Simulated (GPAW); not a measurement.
# CdTe (P6_3mc): G0W0 on several meshes in GPAW

Wanted: mesh dependence and cost of G0W0 for CdTe (P6_3mc).

Program: GPAW 26.7.0. Level of theory: LDA and many-body steps on it, plane waves. Results are calculated unless marked as measured.

### Step 1. Starting point

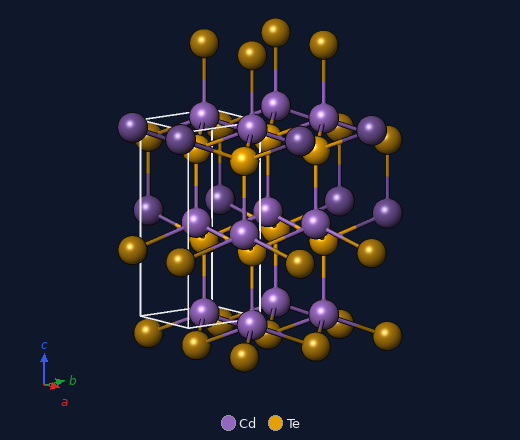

Start, viewed slightly off an axis; cadmium purple, tellurium orange. 2×2×1 cells are drawn. Some periodic images of atoms are drawn too.

Coordinates:

```cif
data_structure
_symmetry_space_group_name_H-M 'P 1'
_symmetry_Int_Tables_number 1
_cell_length_a 4.6333
_cell_length_b 4.6333
_cell_length_c 7.6024
_cell_angle_alpha 90.000
_cell_angle_beta 90.000
_cell_angle_gamma 120.000
_cell_volume 141.34
loop_
_atom_site_label
_atom_site_type_symbol
_atom_site_fract_x
_atom_site_fract_y
_atom_site_fract_z
_atom_site_occupancy
Cd1 Cd 0.33333 0.66667 0.00036 1
Cd2 Cd 0.66667 0.33333 0.50036 1
Te3 Te 0.33333 0.66667 0.37464 1
Te4 Te 0.66667 0.33333 0.87464 1
```

The cell and positions are those that the Materials Project relaxed with its own functionals (PBE, PBE+U or r2SCAN), kept fixed. This is not the form that CdTe usually takes at ambient conditions. Spin-orbit coupling is left out unless a step names it.

### Step 2. Empty states on the mesh, 3×3×2 mesh, 917 bands

This step: GPAW 26.7.0; DFT, LDA, plane waves, PAW.

The sums over transitions need many empty states on a uniform mesh; this step solves for them.

Input file run.py:

```python
import json
import numpy as np
from gpaw.mpi import world
from gpaw import GPAW

calc = GPAW('gs.gpw').fixed_density(kpts={'size': (3, 3, 2), 'gamma': True},
    parallel={'domain': 1, 'band': 1},
    txt='nscf.txt')
calc.diagonalize_full_hamiltonian(nbands=917)
calc.write('full.gpw', mode='all')
res = {}
kpts = calc.get_ibz_k_points()
res['kpts'] = kpts
res['eigenvalues'] = [calc.get_eigenvalues(kpt=k) for k in range(len(kpts))]
res['n_electrons'] = calc.get_number_of_electrons()

if world.rank == 0:
    with open('result.json', 'w') as f:
        json.dump(res, f, default=lambda x: x.tolist())
```

The run is started by

```bash
> mpirun -n 4 gpaw python run.py
```

Numbers of over 12 decimals in the logs are rounded to 6 here.

The program printed:

```text
Diagonalizing LCAO Hamiltonian
Converting LCAO to pw mode
convergence criteria:
- Maximum integral of absolute [eigenst]ate change: 4e-08 eV^2 / valence electron
maximum number of iterations: 100

SCF iterations
|iter     |     time |      energy | eigst |  dens |
|iter:   1|  |             | +0.30 |       |
|iter:   2|  |             | -1.30 |       |
|iter:   3|  |             | -2.39 |       |
[...]
|iter:   7|  |             | -5.82 |       |
|iter:   8|  |             | -6.71 |       |
|iter:   9|  |             | -7.50c|       |
SCF steps: 9
  __  _  _
 | _ |_)|_||  |
 |__||  | ||/\| - 26.7.0

Input parameters:
  mode=PW(ecut=450.000000),
  convergence={'density': 1e-06, 'bands': -3},
  gpts=array([24, 24, 40]),
  kpts=MonkhorstPack(size=(3, 3, 2), gamma=True),
  maxiter=100,
  nbands=26,
  occupations=Occupations(name='fermi-dirac', width=0.001, fixmagmom=False),
  parallel={'domain': 1, 'band': 1},
  xc=XC(name='LDA')
Matrix size: 3027x3027
# Writing to full.gpw (mode='all')
  [... matrices ...]

timing:  # [seconds]
  Total: 37.677  # ━━━━━━━━━━━━━━━━━━━━━━━━━━━━━━━━━━━━━━━━━━━━━━━━━━━━━━━━━━
```

Wall time 43 s (4 MPI ranks of Intel Xeon Platinum 8488C (Sapphire Rapids), shared host); peak memory 3.3 GiB; 2.9 min of CPU time.

Numbers from this step:

```
gap                                                           : 0.4341 eV
k of the valence top                                          : 0, 0, 0
k of the conduction bottom                                    : 0, 0, 0
least direct gap                                              : 0.4341 eV
k points computed                                             : 6
lowest point of the top converged band, above the valence top : 188.7264 eV
```

On this mesh the gap is 0.434 eV.

### Step 3. 3×3×2

G0W0 replaces the xc potential by the self-energy, built once from these orbitals. Only a window of levels is corrected, while the sums run over the empty bands that the input names.

This step: G0W0 on LDA, plane waves, PAW.

Input file run.py:

```python
import json
import numpy as np
from gpaw.mpi import world
from gpaw.response.g0w0 import G0W0

gw = G0W0('full.gpw',
    filename='gw',
    kpts=[0],
    bands=(16, 20),
    ecut=60,
    nbands=149,
    integrate_gamma='WS',
    ppa=True)
gw.calculate()
res = {mode: {k: v for k, v in r.items() if k != 'sigma_eskwn'}
       for mode, r in gw.all_results.items()}

if world.rank == 0:
    with open('result.json', 'w') as f:
        json.dump(res, f, default=lambda x: x.tolist())
```

The run is started by

```bash
> mpirun -n 4 gpaw python run.py
```

The program printed:

```text
Using integrator: PointIntegrator
FrequencyGridDescriptor(from 0.000+0.000j to 0.000+27.211j eV, 2 points)
Nonperiodic BCs:  [False False False]
Using integrator: PointIntegrator
FrequencyGridDescriptor(from 0.000+0.000j to 0.000+27.211j eV, 2 points)
Nonperiodic BCs:  [False False False]
  ___  _ _ _
 |   || | | |
 | | || | | |
 |__ ||_____|
 |___|

BZ k-points: Symmetries present (total): 6

  [... matrices ...]
18 k-points: 3 x 3 x 2 Monkhorst-Pack grid + [0.000000,0.000000,1/4]
6 k-points in the irreducible part of the Brillouin zone
       k-points in crystal coordinates                weights
   0:     0.00000000    0.00000000    0.00000000          1/18
   1:     0.00000000    0.00000000    0.50000000          1/18
   2:     0.33333333    0.00000000    0.00000000          6/18
   3:     0.33333333    0.00000000    0.50000000          6/18
   4:     0.33333333    0.33333333    0.00000000          2/18
   5:     0.33333333    0.33333333    0.50000000          2/18

Distributing spins, k-points and bands (1 x 1 x 4) over 4 processes
Number of blocks: 1

Quasi particle states:
k-points (IBZ indices): [0]
Band range: (16, 20)
  [... matrices ...]
Computational parameters:
Plane wave cut-off: 60 eV
Number of bands: 149
Coulomb cutoff: None
Broadening: 0.1 eV

fxc modes: GW
Kernel: RPA
Using Godby-Needs plasmon-pole approximation:
  Fitting energy: i*E0, E0 = 1.000 Hartree
Summing all q:

Calculating screened Coulomb potential
No Coulomb truncation
FrequencyGridDescriptor(from 0.000+0.000j to 0.000+27.211j eV, 2 points)
Removing empty qpoint cache files...

Calculating chi0 body with:
    Ground state adapter containing:
    Number of spins: 1
    Number of kpoints: 18
    Number of irreducible kpoints: 6
    Number of completely occupied states: 18
    Number of partially occupied states: 18
    Occupied states memory: 6.328125 M / cpu

    Linear response parametrization:
    q_c: [0.0, 0.0, 0.0]
    Number of frequency points: 2
    Planewave cutoff: 60.0
    Number of bands: 149
    Number of planewaves: 135
    Broadening (eta): 1e-06
    comm.size: 4
    kncomm.size: 4
    blockcomm.size: 1

    Memory estimate of potentially large arrays:
        chi0_wGG: 0.556183 M / cpu
Integrating chi0 body.

Symmetries of q_c:
    Direct symmetries (Uq -> q): 6
    Indirect symmetries (TUq -> q): 6
In total 12 allowed symmetries.

  [... matrices ...]
6 groups of equivalent kpoints. 66.666667% reduction.

Integral kind: response function
Integrating chi0 head and wings.

Symmetries of q_c:
    Direct symmetries (Uq -> q): 6
    Indirect symmetries (TUq -> q): 6
In total 12 allowed symmetries.

  [... matrices ...]
6 groups of equivalent kpoints. 66.666667% reduction.

Integral kind: response function wings

Calculating chi0 body with:
    Ground state adapter containing:
    Number of spins: 1
    Number of kpoints: 18
    Number of irreducible kpoints: 6
    Number of completely occupied states: 18
    Number of partially occupied states: 18
    Occupied states memory: 6.328125 M / cpu

[... the further q-points ...]

Results:
f:      Occupation numbers
eps:     KS-eigenvalues [eV]
vxc:     KS vxc [eV]
exx:     Exact exchange [eV]
sigma:   Self-energies [eV]
dsigma:  Self-energy derivatives
Z:       Renormalization factors
qp:      QP-energies [eV]

k-point 0 (0): (0.000, 0.000, 0.000)                GW
band       f     eps     vxc     exx   sigma  dsigma       Z      qp
                                                                   GW
  16   1.000   3.055 -16.051 -17.801   1.821  -0.274   0.785   3.110
  17   1.000   3.055 -16.051 -17.801   1.821  -0.274   0.785   3.110
  18   0.000   3.489 -13.846  -9.547  -3.137  -0.253   0.798   4.417
  19   0.000   4.496 -12.556  -8.162  -3.432  -0.256   0.796   5.262
```

Run time: 23 s. Hardware: 4 MPI ranks; peak memory 1.5 GiB; 89 s of CPU time.

This step gave:

| Quantity | Value |
| --- | --- |
| G0W0 gap on the points computed | 1.306 eV |
| least direct G0W0 gap on the computed points | 1.306 eV |
| Z at the valence top | 0.7849 |
| Z at the conduction bottom | 0.7982 |
| starting gap on the mesh | 0.4341 eV |
| k of the valence top | 0, 0, 0 |
| k of the conduction bottom | 0, 0, 0 |

The gap on the mesh goes from 0.43 eV to 1.31 eV, a correction of +0.87 eV.

### Step 4. Empty states on the mesh, 6×6×4 mesh, 159 bands

This step: DFT, LDA, plane waves, PAW.

Input file run.py:

```python
import json
import numpy as np
from gpaw.mpi import world
from gpaw import GPAW

calc = GPAW('gs.gpw').fixed_density(kpts={'size': (6, 6, 4), 'gamma': True},
    nbands=185,
    convergence={'bands': 159},
    txt='nscf.txt')
calc.write('full.gpw', mode='all')
res = {}
kpts = calc.get_ibz_k_points()
res['kpts'] = kpts
res['eigenvalues'] = [calc.get_eigenvalues(kpt=k) for k in range(len(kpts))]
res['n_electrons'] = calc.get_number_of_electrons()

if world.rank == 0:
    with open('result.json', 'w') as f:
        json.dump(res, f, default=lambda x: x.tolist())
```

The run is started by

```bash
> mpirun -n 4 gpaw python run.py
```

The program printed:

```text
Diagonalizing LCAO Hamiltonian
Converting LCAO to pw mode
convergence criteria:
- Maximum integral of absolute [eigenst]ate change: 4e-08 eV^2 / valence electron
maximum number of iterations: 100

SCF iterations
|iter     |     time |      energy | eigst |  dens |
|iter:   1|  |             | +4.05 |       |
|iter:   2|  |             | +2.84 |       |
|iter:   3|  |             | +1.76 |       |
[...]
|iter:  17|  |             | -6.73 |       |
|iter:  18|  |             | -7.21 |       |
|iter:  19|  |             | -7.45c|       |
SCF steps: 19
  __  _  _
 | _ |_)|_||  |
 |__||  | ||/\| - 26.7.0

Input parameters:
  mode=PW(ecut=450.000000),
  convergence={'bands': 159},
  gpts=array([24, 24, 40]),
  kpts=MonkhorstPack(size=(6, 6, 4), gamma=True),
  maxiter=100,
  nbands=185,
  occupations=Occupations(name='fermi-dirac', width=0.001, fixmagmom=False),
  parallel={},
  xc=XC(name='LDA')
# Writing to full.gpw (mode='all')
  [... matrices ...]

timing:  # [seconds]
  Total: 0.098  # ━━━━━━━━━━━━━━━━━━━━━━━━━━━━━━━━━━━━━━━━━━━━━━━━━━━━━━━━━━━
```

Run time: 92 s. Hardware: 4 MPI ranks; peak memory 1.1 GiB.

Numbers from this step:

- gap: 0.4341 eV
- k of the valence top: 0, 0, 0
- k of the conduction bottom: 0, 0, 0
- least direct gap: 0.4341 eV
- k points computed: 24
- lowest point of the top converged band, above the valence top: 51.5837 eV

On this mesh the gap is 0.434 eV.

### Step 5. 6×6×4

This step: G0W0 on LDA, plane waves, PAW.

Input file run.py:

```python
import json
import numpy as np
from gpaw.mpi import world
from gpaw.response.g0w0 import G0W0

gw = G0W0('full.gpw',
    filename='gw',
    kpts=[0],
    bands=(16, 20),
    ecut=60,
    nbands=149,
    integrate_gamma='WS',
    ppa=True)
gw.calculate()
res = {mode: {k: v for k, v in r.items() if k != 'sigma_eskwn'}
       for mode, r in gw.all_results.items()}

if world.rank == 0:
    with open('result.json', 'w') as f:
        json.dump(res, f, default=lambda x: x.tolist())
```

The run is started by

```bash
> mpirun -n 4 gpaw python run.py
```

The program printed:

```text
Using integrator: PointIntegrator
FrequencyGridDescriptor(from 0.000+0.000j to 0.000+27.211j eV, 2 points)
Nonperiodic BCs:  [False False False]
Using integrator: PointIntegrator
FrequencyGridDescriptor(from 0.000+0.000j to 0.000+27.211j eV, 2 points)
Nonperiodic BCs:  [False False False]
  ___  _ _ _
 |   || | | |
 | | || | | |
 |__ ||_____|
 |___|

BZ k-points: Symmetries present (total): 6

  [... matrices ...]
144 k-points: 6 x 6 x 4 Monkhorst-Pack grid + [1/12,1/12,1/8]
24 k-points in the irreducible part of the Brillouin zone
       k-points in crystal coordinates                weights
   0:     0.00000000    0.00000000    0.00000000          1/144
   1:     0.00000000    0.00000000    0.25000000          2/144
   2:     0.00000000    0.00000000    0.50000000          1/144
[...]
9:     0.33333333   -0.16666667    0.50000000          6/144
          ...
  23:     0.50000000    0.50000000    0.50000000          3/144

Distributing spins, k-points and bands (1 x 1 x 4) over 4 processes
Number of blocks: 1

Quasi particle states:
k-points (IBZ indices): [0]
Band range: (16, 20)
  [... matrices ...]
Computational parameters:
Plane wave cut-off: 60 eV
Number of bands: 149
Coulomb cutoff: None
Broadening: 0.1 eV

fxc modes: GW
Kernel: RPA
Using Godby-Needs plasmon-pole approximation:
  Fitting energy: i*E0, E0 = 1.000 Hartree
Summing all q:

Calculating screened Coulomb potential
No Coulomb truncation
FrequencyGridDescriptor(from 0.000+0.000j to 0.000+27.211j eV, 2 points)
Removing empty qpoint cache files...

Calculating chi0 body with:
    Ground state adapter containing:
    Number of spins: 1
    Number of kpoints: 144
    Number of irreducible kpoints: 24
    Number of completely occupied states: 18
    Number of partially occupied states: 18
    Occupied states memory: 6.328125 M / cpu

    Linear response parametrization:
    q_c: [1.3877787807814457e-17, 1.3877787807814457e-17, 0.0]
    Number of frequency points: 2
    Planewave cutoff: 60.0
    Number of bands: 149
    Number of planewaves: 135
    Broadening (eta): 1e-06
    comm.size: 4
    kncomm.size: 4
    blockcomm.size: 1

    Memory estimate of potentially large arrays:
        chi0_wGG: 0.556183 M / cpu
Integrating chi0 body.

Symmetries of q_c:
    Direct symmetries (Uq -> q): 6
    Indirect symmetries (TUq -> q): 6
In total 12 allowed symmetries.

  [... matrices ...]
24 groups of equivalent kpoints. 83.333333% reduction.

Integral kind: response function
Integrating chi0 head and wings.

Symmetries of q_c:
    Direct symmetries (Uq -> q): 6
    Indirect symmetries (TUq -> q): 6
In total 12 allowed symmetries.

  [... matrices ...]
24 groups of equivalent kpoints. 83.333333% reduction.

Integral kind: response function wings

Calculating chi0 body with:
    Ground state adapter containing:
    Number of spins: 1
    Number of kpoints: 144
    Number of irreducible kpoints: 24
    Number of completely occupied states: 18
    Number of partially occupied states: 18
[... the further q-points ...]

Results:
f:      Occupation numbers
eps:     KS-eigenvalues [eV]
vxc:     KS vxc [eV]
exx:     Exact exchange [eV]
sigma:   Self-energies [eV]
dsigma:  Self-energy derivatives
Z:       Renormalization factors
qp:      QP-energies [eV]

k-point 0 (0): (0.000, 0.000, 0.000)                GW
band       f     eps     vxc     exx   sigma  dsigma       Z      qp
                                                                   GW
  16   1.000   3.055 -16.051 -17.480   1.494  -0.269   0.788   3.106
  17   1.000   3.055 -16.051 -17.480   1.494  -0.269   0.788   3.106
  18   0.000   3.489 -13.846 -10.070  -2.619  -0.245   0.803   4.417
  19   0.000   4.496 -12.556  -8.503  -3.092  -0.249   0.801   5.265
```

Wall time 5.7 min (4 MPI ranks); peak memory 2.4 GiB; 23 min of CPU time.

This step gave:

```
G0W0 gap on the points computed              : 1.312 eV
least direct G0W0 gap on the computed points : 1.312 eV
Z at the valence top                         : 0.7881
Z at the conduction bottom                   : 0.8031
starting gap on the mesh                     : 0.4341 eV
k of the valence top                         : 0, 0, 0
k of the conduction bottom                   : 0, 0, 0
```

Against G0W0 in GPAW (3×3×2 mesh, 149 bands, screening to 60 eV, Godby-Needs plasmon pole), the gap moves by +0.005 eV.

### Step 6. Side by side

Times are wall times on 4 MPI ranks of Intel Xeon Platinum 8488C (Sapphire Rapids), shared host, good to a factor of about two.

```csv
run,mesh,bands,screening cutoff (eV),DFT gap (eV),gap on the mesh (eV),direct (eV),time
3×3×2,3×3×2,149,60,0.434,1.306,1.306,23 s
6×6×4,6×6×4,149,60,0.434,1.312,1.312,5.7 min
```

### Step 7. Results

```yaml
3x3x2: 1.306 eV
6x6x4: 1.312 eV
known_limits: not at the basis limit; no spin-orbit coupling; coarse k mesh
```

**Reading.** 6×6×4: +0.005 eV against 3×3×2. Bands and cutoff are finite, so the gap is not at the basis limit. The miss can reach some tenths of an eV and take either sign; the mesh is an error of its own. These stock PAW sets were not made for GW; the filled d or f shell of Te lies in the frozen core, which bears on start and correction. In the G0W0 runs levels were corrected at 1 k point alone, so a gap called «on the mesh» is the least over those, and an edge elsewhere would be missed. The 3×3×2 mesh is coarse for this cell, which bears on the long-range parts of exchange and screening. The many-body steps are scalar-relativistic: spin-orbit coupling is not in them.

[Paths, hosts, dates, memory and timing lines, banners, echoed tables and standing remarks are left out of the program output.]

[Logs are printed without paths, hosts, clocks, repeated set-up lines and the standing remarks that a program may print on its own settings, such as how far it seeks lower states.]

[Runs of the session that timed out or met a known fault of the program may be left out.]

[Hosts, paths, dates, database ids (printed as entryN), source tags and the programs' standing remarks are cut or masked in the printed files.]
